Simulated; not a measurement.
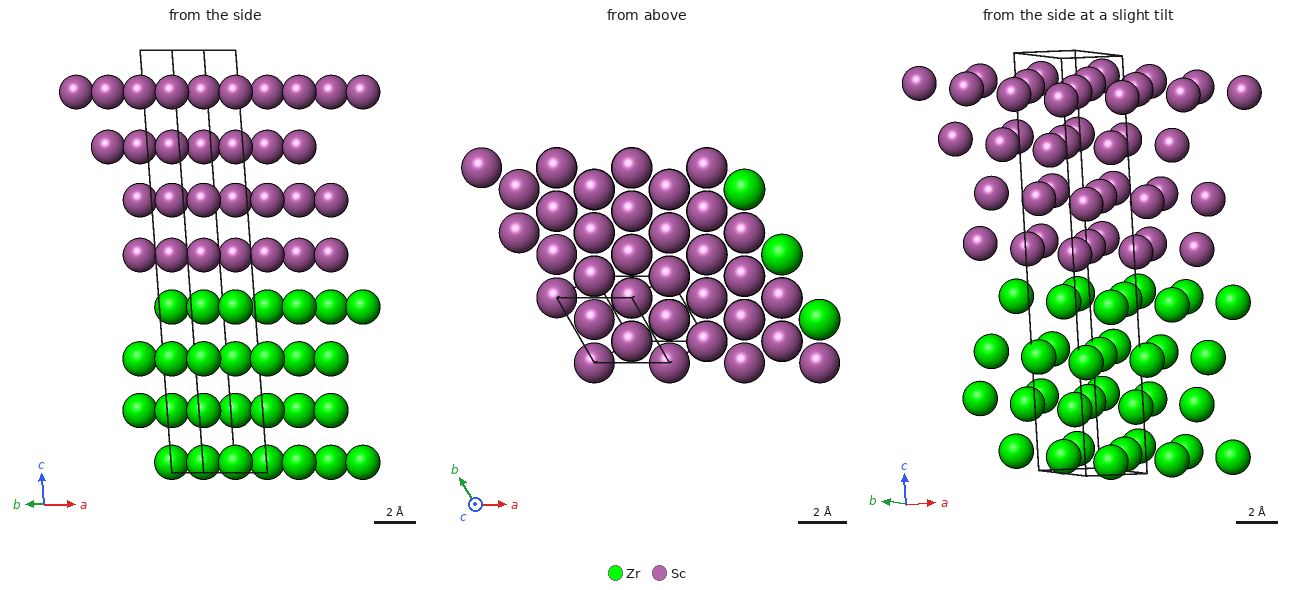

A spheres-only picture of a periodic stack of two materials, seen from the side, from above and from the side at a slight tilt; the box is the simulation cell in a reduced setting, and 3×3 cells are drawn in the plane (a layer on the cell's face shows at both ends).

**Describe the two parts of the stack.**

Zr (1 1 1) (Fm-3m, 4 atoms) and Sc (1 1 1) (Fm-3m, 4 atoms).

**Give the in-plane cell and the period of the stack.**

The in-plane vectors are 3.16 and 3.16 Å long, those of Zr, to which Sc is strained; the stack repeats after 20.9 Å.

The atoms and the stacking vector were relaxed with DFT PBEsol, scalar-relativistic, plane waves, PAW, the in-plane cell held. The two parents, named as they started, are listed structures, not always the stable forms, and thin layers can change their stacking on relaxation.

Cost: the PBEsol cell relaxation behind this (8 atoms in its input) took 3.4 min on one thread (processor not recorded). The program was a development build.
